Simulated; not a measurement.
# Thermal expansion of CaS

Oldhamite (CaS), cubic, space group Fm3̄m (No. 225); a = 5.787 Å. Computed with RPBE phonons in the quasi-harmonic approximation.

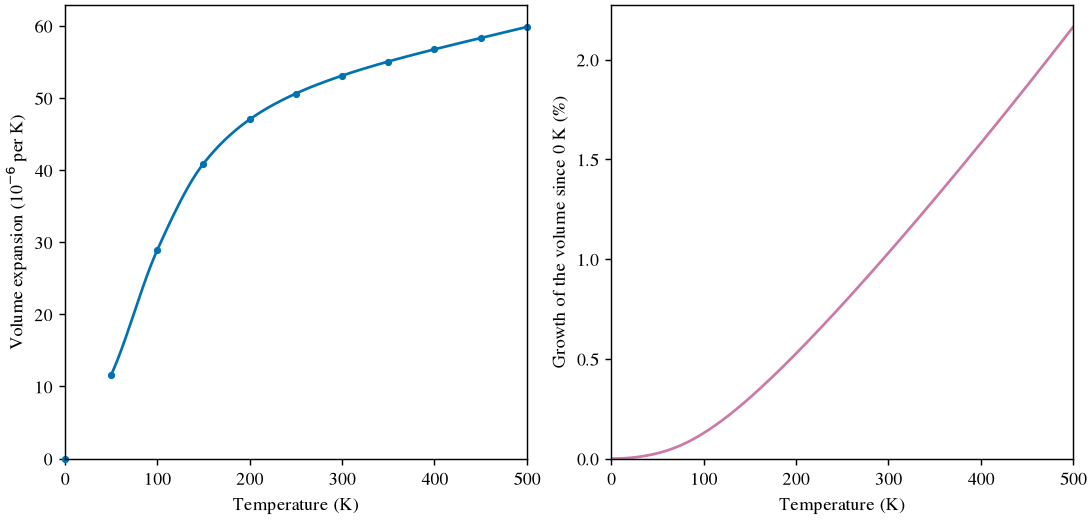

At 300 K the volume grows by 53.1 × 10⁻⁶ per kelvin, which is 17.7 × 10⁻⁶ for a length. From 0 to 500 K the volume grows by 2.16 % in all. The quasi-harmonic approximation behind this lets the phonons depend on the volume and on nothing else, which fails near melting.

Measured cost of this study's runs, whether or not they are used above (unnamed code, RPBE, CaS, 2 atoms), all on 2 threads of Arm Neoverse V2, shared host:

| run | k-mesh | cutoff | q-mesh | runs | wall time |
| --- | --- | --- | --- | --- | --- |
| SCF | 6×6×6 | 420 eV | – | 1 | 0.4 s |
| cell relaxation | 8×8×8 | 420 eV | – | 2 | 1.3 to 2.7 s each |
| DFPT phonons and thermal expansion | 8×8×8 | 487.2 eV | 2×2×2 | 1 | 2.7 min |
